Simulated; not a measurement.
# Zone-centre vibrations of KI

KI, cubic, space group Pm3̄m (No. 221); a = 4.121 Å. The modes were computed with LDA by linear response (a plane-wave cutoff of 980 eV and 6 × 6 × 6 k-points). Each line is drawn with a width of 4 cm⁻¹, chosen for the plot; the lines are those of transverse modes, and the longitudinal ones of polar modes lie higher.

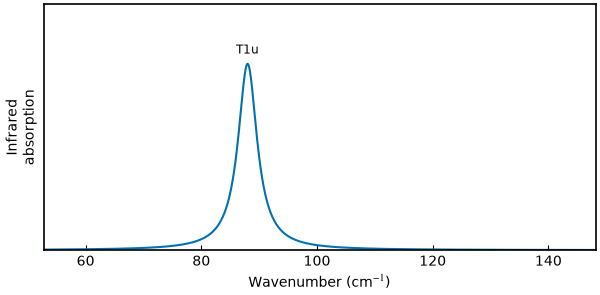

With two atoms in the primitive cell there are 3 optical modes. The two transverse ones lie at 88.0 cm⁻¹; the longitudinal one is lifted by its electric field. The vibrations raise the dielectric constant from 3.58 (electrons alone) to 8.14. By the Lyddane–Sachs–Teller relation the longitudinal partner of the single infrared mode then lies at 133 cm⁻¹.

KI normally takes another structure (Fm3̄m).

The run (DFPT phonons, LDA, KI, 2 atoms, k-mesh 6×6×6, cutoff 979.6 eV) took 20 s on 4 threads of Arm Neoverse V1, shared host.
